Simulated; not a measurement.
# BF2 (quartet): PBE, r2SCAN, B97M-V, PBE0, B3LYP, BHLYP over vertical spin and charge gaps and displaced geometries, cc-pVDZ

Aim: run BF2 (quartet) with these functionals over vertical spin and charge gaps and displaced geometries, and hold them against the top wave-function level at the same points.

Program: an electronic-structure code, Gaussian basis. Level of theory: cc-pVDZ, all electrons in the functionals. These are calculated values, not measurements.

Plan: PBE, r2SCAN, B97M-V, PBE0, B3LYP, BHLYP, at charge 0, quartet; charge 0, doublet; charge 0, sextet; charge 1, triplet; charge 1, quintet; displaced geometry v1; displaced geometry v2 (not every functional at every point).

29 further runs of the same task are left out: 3 for a known fault of the program, 13 that didn't finish, 13 set aside as unsound or not needed.

## 1. The system

The geometry is a PBE0/def2-TZVP stationary point (not a proven minimum).

3 atoms, charge 0, spin multiplicity 4.

Atoms are counted from 1 here; the program's logs count them from 0.

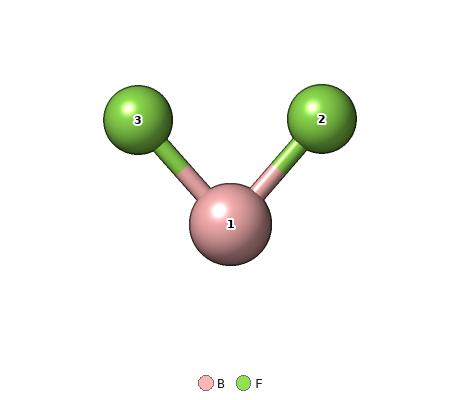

The geometry (boron pink, fluorine green); atoms are numbered from 1 in the order of the file.

No dispersion term is added; B97M-V holds VV10 nonlocal correlation. B3LYP takes the VWN-RPA correlation.

The geometry shown and the zero of energy belong to the point charge 0, quartet. The yardstick, UCCSD(T), and other wave-function levels (R restricted, U unrestricted, valence and pair active spaces) come from earlier runs.

## 2. PBE, charge 0, quartet

in.yaml

```yaml
crystal:
  periodic: [false, false, false]
  atoms:
    - {symbol: B, position_ang: [0.000000, -0.860948, 0.000000]}
    - {symbol: F, position_ang: [0.000000, 0.244960, -0.967951]}
    - {symbol: F, position_ang: [0.000000, 0.244960, 0.967951]}
basis:
  gaussian: {orbitals: cc-pVDZ}
magnetization: {spin_polarized: true, initial_magnetization: 3}
hamiltonian: {xc: {name: PBE}}
output: {orbitals: {seedname: orbitals}}
```

On the command line:

```bash
$ dft run in.yaml --threads 1 --pin off --events-out ev --progress --plain --max-ram 2393MiB
```

Output, cut to the lines that bear on the results:

```text
Functional definition: PBE
  name "PBE"
  cite "Perdew, Burke & Ernzerhof, Phys. Rev. Lett. 77, 3865 (1996) doi:10.1103/PhysRevLett.77.3865"
  parent pbe
[...]
426 factors; their error is unknown
[...]
mean field -6097.23208379 eV, -224.0691462269 hartree, gradient 1.3e-5 eV, S^2 3.752580; 0 other end points of the search recorded, 0 dependent functions left out
reference -6097.23211036 eV, -224.0691472032 hartree; 13, 10 occupied and 29, 32 virtual orbitals, 426 factors
Total energy: -6097.23211036 eV, -224.0691472032 hartree
```

Wall time 0.75 s (1 thread of Arm Neoverse V1, shared host).

From the report: ⟨S²⟩ of the determinant 3.753 (pure quartet: 3.75).

## 3. PBE, charge 0, doublet

Edit in.yaml of step 2 so:

```diff
@@ -8,3 +8,3 @@
   gaussian: {orbitals: cc-pVDZ}
-magnetization: {spin_polarized: true, initial_magnetization: 3}
+magnetization: {spin_polarized: true, initial_magnetization: 1}
 hamiltonian: {xc: {name: PBE}}
```

The command is unchanged.

Output, cut to the lines that bear on the results:

```text
Functional definition: PBE
  name "PBE"
  cite "Perdew, Burke & Ernzerhof, Phys. Rev. Lett. 77, 3865 (1996) doi:10.1103/PhysRevLett.77.3865"
  parent pbe
[...]
426 factors; their error is unknown
[...]
mean field -6102.50405388 eV, -224.2628875544 hartree, gradient 3.7e-5 eV, S^2 0.752973; 0 other end points of the search recorded, 0 dependent functions left out
reference -6102.50407761 eV, -224.2628884262 hartree; 12, 11 occupied and 30, 31 virtual orbitals, 426 factors
Total energy: -6102.50407761 eV, -224.2628884262 hartree
```

It took 0.72 s on 1 thread of Arm Neoverse V1, shared host.

From the report: ⟨S²⟩ of the determinant 0.753 (pure doublet: 0.75).

From charge 0, quartet: -508.7 kJ/mol.

## 4. PBE, charge 0, sextet

Edit in.yaml of step 3 so:

```diff
@@ -8,3 +8,3 @@
   gaussian: {orbitals: cc-pVDZ}
-magnetization: {spin_polarized: true, initial_magnetization: 1}
+magnetization: {spin_polarized: true, initial_magnetization: 5}
 hamiltonian: {xc: {name: PBE}}
```

The command is unchanged.

Output, cut to the lines that bear on the results:

```text
Functional definition: PBE
  name "PBE"
  cite "Perdew, Burke & Ernzerhof, Phys. Rev. Lett. 77, 3865 (1996) doi:10.1103/PhysRevLett.77.3865"
  parent pbe
[...]
426 factors; their error is unknown
[...]
mean field -6085.42574650 eV, -223.6352713343 hartree, gradient 1.4e-5 eV, S^2 8.753356; 1 other end points of the search recorded, 0 dependent functions left out
reference -6085.42577587 eV, -223.6352724134 hartree; 14, 9 occupied and 28, 33 virtual orbitals, 426 factors
Total energy: -6085.42577587 eV, -223.6352724134 hartree
```

Wall time 0.93 s (1 thread of Arm Neoverse V1, shared host).

From the report: ⟨S²⟩ of the determinant 8.753 (pure sextet: 8.75).

From charge 0, quartet: +1139.1 kJ/mol.

## 5. PBE, charge 1, triplet

Edit in.yaml of step 4 so:

```diff
@@ -8,3 +8,4 @@
   gaussian: {orbitals: cc-pVDZ}
-magnetization: {spin_polarized: true, initial_magnetization: 5}
+total_charge: 1
+magnetization: {spin_polarized: true, initial_magnetization: 2}
 hamiltonian: {xc: {name: PBE}}
```

Same command.

Output, cut to the lines that bear on the results:

```text
Functional definition: PBE
  name "PBE"
  cite "Perdew, Burke & Ernzerhof, Phys. Rev. Lett. 77, 3865 (1996) doi:10.1103/PhysRevLett.77.3865"
  parent pbe
[...]
426 factors; their error is unknown
[...]
mean field -6089.88740848 eV, -223.7992343875 hartree, gradient 3.7e-5 eV, S^2 2.002517; 1 other end points of the search recorded, 0 dependent functions left out
reference -6089.88742907 eV, -223.7992351442 hartree; 12, 10 occupied and 30, 32 virtual orbitals, 426 factors
Total energy: -6089.88742907 eV, -223.7992351442 hartree
```

Run time: 0.88 s. Hardware: 1 thread of Arm Neoverse V1, shared host.

From the report: ⟨S²⟩ of the determinant 2.003 (pure triplet: 2.00).

From charge 0, quartet: +708.7 kJ/mol.

## 6. PBE, charge 1, quintet

Edit in.yaml of step 5 so:

```diff
@@ -9,3 +9,3 @@
 total_charge: 1
-magnetization: {spin_polarized: true, initial_magnetization: 2}
+magnetization: {spin_polarized: true, initial_magnetization: 4}
 hamiltonian: {xc: {name: PBE}}
```

Launched as before.

Output, cut to the lines that bear on the results:

```text
Functional definition: PBE
  name "PBE"
  cite "Perdew, Burke & Ernzerhof, Phys. Rev. Lett. 77, 3865 (1996) doi:10.1103/PhysRevLett.77.3865"
  parent pbe
[...]
426 factors; their error is unknown
[...]
mean field -6081.40212382 eV, -223.4874059280 hartree, gradient 5.8e-5 eV, S^2 6.003474; 3 other end points of the search recorded, 0 dependent functions left out
reference -6081.40214944 eV, -223.4874068697 hartree; 13, 9 occupied and 29, 33 virtual orbitals, 426 factors
Total energy: -6081.40214944 eV, -223.4874068697 hartree
```

Run time: 1.1 s. Hardware: 1 thread of Arm Neoverse V1, shared host.

From the report: ⟨S²⟩ of the determinant 6.003 (pure quintet: 6.00).

From charge 0, quartet: +1527.4 kJ/mol.

## 7. PBE, displaced geometry v1

in.yaml

```yaml
crystal:
  periodic: [false, false, false]
  atoms:
    - {symbol: B, position_ang: [-0.018021, -0.871467, 0.025270]}
    - {symbol: F, position_ang: [-0.018855, 0.218298, -0.953834]}
    - {symbol: F, position_ang: [0.029109, 0.277608, 0.939455]}
basis:
  gaussian: {orbitals: cc-pVDZ}
magnetization: {spin_polarized: true, initial_magnetization: 3}
hamiltonian: {xc: {name: PBE}}
output: {orbitals: {seedname: orbitals}}
```

The command is unchanged.

Output, cut to the lines that bear on the results:

```text
Functional definition: PBE
  name "PBE"
  cite "Perdew, Burke & Ernzerhof, Phys. Rev. Lett. 77, 3865 (1996) doi:10.1103/PhysRevLett.77.3865"
  parent pbe
[...]
426 factors; their error is unknown
[...]
mean field -6097.19794931 eV, -224.0678918080 hartree, gradient 2.1e-5 eV, S^2 3.752567; 0 other end points of the search recorded, 0 dependent functions left out
reference -6097.19797601 eV, -224.0678927892 hartree; 13, 10 occupied and 29, 32 virtual orbitals, 426 factors
Total energy: -6097.19797601 eV, -224.0678927892 hartree
```

Run time: 0.78 s. Hardware: 1 thread of Arm Neoverse V1, shared host.

From the report: ⟨S²⟩ of the determinant 3.753 (pure quartet: 3.75).

From charge 0, quartet: +3.3 kJ/mol.

## 8. PBE, displaced geometry v2

in.yaml

```yaml
crystal:
  periodic: [false, false, false]
  atoms:
    - {symbol: B, position_ang: [0.098530, -0.854846, -0.005842]}
    - {symbol: F, position_ang: [-0.066344, 0.259436, -0.962199]}
    - {symbol: F, position_ang: [0.010276, 0.227012, 0.965523]}
basis:
  gaussian: {orbitals: cc-pVDZ}
magnetization: {spin_polarized: true, initial_magnetization: 3}
hamiltonian: {xc: {name: PBE}}
output: {orbitals: {seedname: orbitals}}
```

Launched as before.

Output, cut to the lines that bear on the results:

```text
Functional definition: PBE
  name "PBE"
  cite "Perdew, Burke & Ernzerhof, Phys. Rev. Lett. 77, 3865 (1996) doi:10.1103/PhysRevLett.77.3865"
  parent pbe
[...]
426 factors; their error is unknown
[...]
mean field -6097.22241883 eV, -224.0687910460 hartree, gradient 7.1e-5 eV, S^2 3.752574; 0 other end points of the search recorded, 0 dependent functions left out
reference -6097.22244542 eV, -224.0687920234 hartree; 13, 10 occupied and 29, 32 virtual orbitals, 426 factors
Total energy: -6097.22244542 eV, -224.0687920234 hartree
```

Run time: 0.75 s. Hardware: 1 thread of Arm Neoverse V1, shared host.

From the report: ⟨S²⟩ of the determinant 3.753 (pure quartet: 3.75).

From charge 0, quartet: +0.9 kJ/mol.

## 9. r2SCAN, charge 0, quartet

in.yaml

```yaml
crystal:
  periodic: [false, false, false]
  atoms:
    - {symbol: B, position_ang: [0.000000, -0.860948, 0.000000]}
    - {symbol: F, position_ang: [0.000000, 0.244960, -0.967951]}
    - {symbol: F, position_ang: [0.000000, 0.244960, 0.967951]}
basis:
  gaussian: {orbitals: cc-pVDZ}
magnetization: {spin_polarized: true, initial_magnetization: 3}
hamiltonian: {xc: {name: r2SCAN}}
output: {forces: true}
```

Launched as before.

Output:

```text
Functional definition: r2SCAN
  name "r2SCAN"
  cite "Furness, Kaplan, Ning, Perdew & Sun, J. Phys. Chem. Lett. 11, 8208 (2020) doi:10.1021/acs.jpclett.0c02405"
  cite "Furness, Kaplan, Ning, Perdew & Sun, J. Phys. Chem. Lett. 11, 9248 (2020) doi:10.1021/acs.jpclett.0c03077"
  parent r2scan
  parameter k0 = 0.174
  parameter k1 = 0.065
  parameter a1 = 4.9479
  exchange = r2scan_x(k0 = k0, k1 = k1, a1 = a1)
  correlation = r2scan_c
426 factors; their error is unknown
mean field evaluation 1: about -6100.4892 eV, gradient 7.3e0 eV
mean field evaluation 2: about -6100.8501 eV, gradient 2.4e0 eV
mean field evaluation 4: about -6100.8863 eV, gradient 2.7e-1 eV
mean field evaluation 8: about -6100.8623 eV, gradient 5.1e-2 eV
mean field evaluation 16: about -6100.0666 eV, gradient 7.7e0 eV
mean field -6100.86234064 eV, -224.2025557057 hartree, gradient 4.8e-5 eV, S^2 3.755473; 1 other end points of the search recorded, 0 dependent functions left out
the calculation of the forces begins
reference -6100.86234903 eV, -224.2025560137 hartree; 13, 10 occupied and 29, 32 virtual orbitals, 426 factors
Total energy: -6100.86234903 eV, -224.2025560137 hartree
Atom 0 at     0.000000    -0.860948     0.000000 Å, force     0.000000    -1.211689     0.000000 eV/Å
Atom 1 at     0.000000     0.244960    -0.967951 Å, force    -0.000000     0.605844    -0.823612 eV/Å
Atom 2 at     0.000000     0.244960     0.967951 Å, force     0.000000     0.605844     0.823612 eV/Å
Dipole moment:    -0.000000     0.074132     0.000000 e Å
```

Run time: 2.4 s. Hardware: 1 thread of Arm Neoverse V1, shared host.

From the report: ⟨S²⟩ of the determinant 3.755 (pure quartet: 3.75).

## 10. r2SCAN, charge 0, doublet

Edit in.yaml of step 9 so:

```diff
@@ -8,4 +8,3 @@
   gaussian: {orbitals: cc-pVDZ}
-magnetization: {spin_polarized: true, initial_magnetization: 3}
+magnetization: {spin_polarized: true, initial_magnetization: 1}
 hamiltonian: {xc: {name: r2SCAN}}
-output: {forces: true}
```

Launched as before.

Output, cut to the lines that bear on the results:

```text
Functional definition: r2SCAN
  name "r2SCAN"
  cite "Furness, Kaplan, Ning, Perdew & Sun, J. Phys. Chem. Lett. 11, 8208 (2020) doi:10.1021/acs.jpclett.0c02405"
  cite "Furness, Kaplan, Ning, Perdew & Sun, J. Phys. Chem. Lett. 11, 9248 (2020) doi:10.1021/acs.jpclett.0c03077"
  parent r2scan
[...]
426 factors; their error is unknown
[...]
mean field -6106.06459697 eV, -224.3937350994 hartree, gradient 2.2e-5 eV, S^2 0.754269; 0 other end points of the search recorded, 0 dependent functions left out
reference -6106.06460424 eV, -224.3937353666 hartree; 12, 11 occupied and 30, 31 virtual orbitals, 426 factors
Total energy: -6106.06460424 eV, -224.3937353666 hartree
```

Run time: 1.8 s. Hardware: 1 thread of Arm Neoverse V1, shared host.

From the report: ⟨S²⟩ of the determinant 0.754 (pure doublet: 0.75).

From charge 0, quartet: -501.9 kJ/mol.

## 11. r2SCAN, charge 0, sextet

Edit in.yaml of step 10 so:

```diff
@@ -8,3 +8,3 @@
   gaussian: {orbitals: cc-pVDZ}
-magnetization: {spin_polarized: true, initial_magnetization: 1}
+magnetization: {spin_polarized: true, initial_magnetization: 5}
 hamiltonian: {xc: {name: r2SCAN}}
```

The command is unchanged.

Output, cut to the lines that bear on the results:

```text
Functional definition: r2SCAN
  name "r2SCAN"
  cite "Furness, Kaplan, Ning, Perdew & Sun, J. Phys. Chem. Lett. 11, 8208 (2020) doi:10.1021/acs.jpclett.0c02405"
  cite "Furness, Kaplan, Ning, Perdew & Sun, J. Phys. Chem. Lett. 11, 9248 (2020) doi:10.1021/acs.jpclett.0c03077"
  parent r2scan
[...]
426 factors; their error is unknown
[...]
mean field -6088.81767424 eV, -223.7599223794 hartree, gradient 5.8e-6 eV, S^2 8.756903; 10 other end points of the search recorded, 0 dependent functions left out
reference -6088.81768361 eV, -223.7599227238 hartree; 14, 9 occupied and 28, 33 virtual orbitals, 426 factors
Total energy: -6088.81768361 eV, -223.7599227238 hartree
```

It took 33 s on 1 thread of Arm Neoverse V1, shared host.

From the report: ⟨S²⟩ of the determinant 8.757 (pure sextet: 8.75).

From charge 0, quartet: +1162.1 kJ/mol.

## 12. r2SCAN, charge 1, triplet

Edit in.yaml of step 11 so:

```diff
@@ -8,3 +8,4 @@
   gaussian: {orbitals: cc-pVDZ}
-magnetization: {spin_polarized: true, initial_magnetization: 5}
+total_charge: 1
+magnetization: {spin_polarized: true, initial_magnetization: 2}
 hamiltonian: {xc: {name: r2SCAN}}
```

Launched as before.

Output, cut to the lines that bear on the results:

```text
Functional definition: r2SCAN
  name "r2SCAN"
  cite "Furness, Kaplan, Ning, Perdew & Sun, J. Phys. Chem. Lett. 11, 8208 (2020) doi:10.1021/acs.jpclett.0c02405"
  cite "Furness, Kaplan, Ning, Perdew & Sun, J. Phys. Chem. Lett. 11, 9248 (2020) doi:10.1021/acs.jpclett.0c03077"
  parent r2scan
[...]
426 factors; their error is unknown
[...]
mean field -6093.28546229 eV, -223.9241105620 hartree, gradient 5.0e-5 eV, S^2 2.005519; 1 other end points of the search recorded, 0 dependent functions left out
reference -6093.28546893 eV, -223.9241108060 hartree; 12, 10 occupied and 30, 32 virtual orbitals, 426 factors
Total energy: -6093.28546893 eV, -223.9241108060 hartree
```

Run time: 2.2 s. Hardware: 1 thread of Arm Neoverse V1, shared host.

From the report: ⟨S²⟩ of the determinant 2.006 (pure triplet: 2.00).

From charge 0, quartet: +731.1 kJ/mol.

## 13. r2SCAN, charge 1, quintet

Edit in.yaml of step 12 so:

```diff
@@ -9,3 +9,4 @@
 total_charge: 1
-magnetization: {spin_polarized: true, initial_magnetization: 2}
+magnetization: {spin_polarized: true, initial_magnetization: 4}
 hamiltonian: {xc: {name: r2SCAN}}
+output: {forces: true}
```

Same command.

Output:

```text
Functional definition: r2SCAN
  name "r2SCAN"
  cite "Furness, Kaplan, Ning, Perdew & Sun, J. Phys. Chem. Lett. 11, 8208 (2020) doi:10.1021/acs.jpclett.0c02405"
  cite "Furness, Kaplan, Ning, Perdew & Sun, J. Phys. Chem. Lett. 11, 9248 (2020) doi:10.1021/acs.jpclett.0c03077"
  parent r2scan
  parameter k0 = 0.174
  parameter k1 = 0.065
  parameter a1 = 4.9479
  exchange = r2scan_x(k0 = k0, k1 = k1, a1 = a1)
  correlation = r2scan_c
426 factors; their error is unknown
mean field evaluation 1: about -6083.4046 eV, gradient 2.1e1 eV
mean field evaluation 2: about -6083.5528 eV, gradient 2.0e1 eV
mean field evaluation 4: about -6084.7406 eV, gradient 3.5e-1 eV
mean field evaluation 8: about -6084.7146 eV, gradient 6.8e-2 eV
mean field evaluation 16: about -6084.7147 eV, gradient 1.5e-4 eV
mean field evaluation 32: about -6084.7563 eV, gradient 4.4e-5 eV
mean field evaluation 64: about -6084.7597 eV, gradient 1.4e-2 eV
mean field evaluation 96: about -6080.9519 eV, gradient 2.9e1 eV
mean field -6084.75929040 eV, -223.6107795243 hartree, gradient 3.0e-7 eV, S^2 6.006788; 7 other end points of the search recorded, 0 dependent functions left out
the calculation of the forces begins
reference -6084.75929858 eV, -223.6107798248 hartree; 13, 9 occupied and 29, 33 virtual orbitals, 426 factors
WARN: the results are in doubt because the forces break the atoms' symmetry
Total energy: -6084.75929858 eV, -223.6107798248 hartree
Atom 0 at     0.000000    -0.860948     0.000000 Å, force    -0.000000    -5.713430    -0.697449 eV/Å
Atom 1 at     0.000000     0.244960    -0.967951 Å, force    -0.000000     2.458288    -2.017340 eV/Å
Atom 2 at     0.000000     0.244960     0.967951 Å, force     0.000000     3.255142     2.714789 eV/Å
Dipole moment:    -0.000000     0.011812     0.042829 e Å
In doubt: the forces break the atoms' symmetry
```

It took 22 s on 1 thread of Arm Neoverse V1, shared host.

From the report: ⟨S²⟩ of the determinant 6.007 (pure quintet: 6.00). The program marks this result as in doubt; its last lines say why.

From charge 0, quartet: +1553.7 kJ/mol.

## 14. r2SCAN, displaced geometry v1

in.yaml

```yaml
crystal:
  periodic: [false, false, false]
  atoms:
    - {symbol: B, position_ang: [-0.018021, -0.871467, 0.025270]}
    - {symbol: F, position_ang: [-0.018855, 0.218298, -0.953834]}
    - {symbol: F, position_ang: [0.029109, 0.277608, 0.939455]}
basis:
  gaussian: {orbitals: cc-pVDZ}
magnetization: {spin_polarized: true, initial_magnetization: 3}
hamiltonian: {xc: {name: r2SCAN}}
```

Launched as before.

Output, cut to the lines that bear on the results:

```text
Functional definition: r2SCAN
  name "r2SCAN"
  cite "Furness, Kaplan, Ning, Perdew & Sun, J. Phys. Chem. Lett. 11, 8208 (2020) doi:10.1021/acs.jpclett.0c02405"
  cite "Furness, Kaplan, Ning, Perdew & Sun, J. Phys. Chem. Lett. 11, 9248 (2020) doi:10.1021/acs.jpclett.0c03077"
  parent r2scan
[...]
426 factors; their error is unknown
[...]
mean field -6100.83787118 eV, -224.2016564694 hartree, gradient 2.8e-5 eV, S^2 3.755397; 1 other end points of the search recorded, 0 dependent functions left out
reference -6100.83787960 eV, -224.2016567788 hartree; 13, 10 occupied and 29, 32 virtual orbitals, 426 factors
Total energy: -6100.83787960 eV, -224.2016567788 hartree
```

Run time: 2 s. Hardware: 1 thread of Arm Neoverse V1, shared host.

From the report: ⟨S²⟩ of the determinant 3.755 (pure quartet: 3.75).

From charge 0, quartet: +2.4 kJ/mol.

## 15. r2SCAN, displaced geometry v2

in.yaml

```yaml
crystal:
  periodic: [false, false, false]
  atoms:
    - {symbol: B, position_ang: [0.098530, -0.854846, -0.005842]}
    - {symbol: F, position_ang: [-0.066344, 0.259436, -0.962199]}
    - {symbol: F, position_ang: [0.010276, 0.227012, 0.965523]}
basis:
  gaussian: {orbitals: cc-pVDZ}
magnetization: {spin_polarized: true, initial_magnetization: 3}
hamiltonian: {xc: {name: r2SCAN}}
```

The command is unchanged.

Output, cut to the lines that bear on the results:

```text
Functional definition: r2SCAN
  name "r2SCAN"
  cite "Furness, Kaplan, Ning, Perdew & Sun, J. Phys. Chem. Lett. 11, 8208 (2020) doi:10.1021/acs.jpclett.0c02405"
  cite "Furness, Kaplan, Ning, Perdew & Sun, J. Phys. Chem. Lett. 11, 9248 (2020) doi:10.1021/acs.jpclett.0c03077"
  parent r2scan
[...]
426 factors; their error is unknown
[...]
mean field -6100.85449719 eV, -224.2022674640 hartree, gradient 2.1e-5 eV, S^2 3.755455; 1 other end points of the search recorded, 0 dependent functions left out
reference -6100.85450558 eV, -224.2022677724 hartree; 13, 10 occupied and 29, 32 virtual orbitals, 426 factors
Total energy: -6100.85450558 eV, -224.2022677724 hartree
```

Wall time 2.2 s (1 thread of Arm Neoverse V1, shared host).

From the report: ⟨S²⟩ of the determinant 3.755 (pure quartet: 3.75).

From charge 0, quartet: +0.8 kJ/mol.

## 16. B97M-V, charge 0, quartet

in.yaml

```yaml
crystal:
  periodic: [false, false, false]
  atoms:
    - {symbol: B, position_ang: [0.000000, -0.860948, 0.000000]}
    - {symbol: F, position_ang: [0.000000, 0.244960, -0.967951]}
    - {symbol: F, position_ang: [0.000000, 0.244960, 0.967951]}
basis:
  gaussian: {orbitals: cc-pVDZ}
magnetization: {spin_polarized: true, initial_magnetization: 3}
hamiltonian: {xc: {name: B97M-V}}
```

Same command.

Output, cut to the lines that bear on the results:

```text
Functional definition: B97M-V
  name "B97M-V"
  cite "Mardirossian & Head-Gordon, J. Chem. Phys. 142, 074111 (2015) doi:10.1063/1.4907719"
  cite "Becke, J. Chem. Phys. 107, 8554 (1997) doi:10.1063/1.475007"
  cite "Vydrov & Van Voorhis, J. Chem. Phys. 133, 244103 (2010) doi:10.1063/1.3521275"
  # Of w^i u^j: cxij and so on, Table III.
[...]
  gx(w, u) = cx00 + cx01*u + cx02*u^2 + (cx10 + cx11*u)*w
[...]
  gos(w, u) = cos00 + cos01*u + cos03*u^3 + cos10*w + cos32*w^3*u^2
[...]
      + integral(e_c_pw_mod_opposite_spin*gos(b97_w_opposite, b97_u_opposite)) + vv10(b, c)
426 factors; their error is unknown
[...]
mean field -6101.34192083 eV, -224.2201799523 hartree, gradient 4.6e-5 eV, S^2 3.755172; 1 other end points of the search recorded, 0 dependent functions left out
reference -6101.34195752 eV, -224.2201813007 hartree; 13, 10 occupied and 29, 32 virtual orbitals, 426 factors
Total energy: -6101.34195752 eV, -224.2201813007 hartree
```

Wall time 3.4 s (1 thread of Arm Neoverse V1, shared host).

From the report: ⟨S²⟩ of the determinant 3.755 (pure quartet: 3.75).

(Part 1 of 3 ends here.)
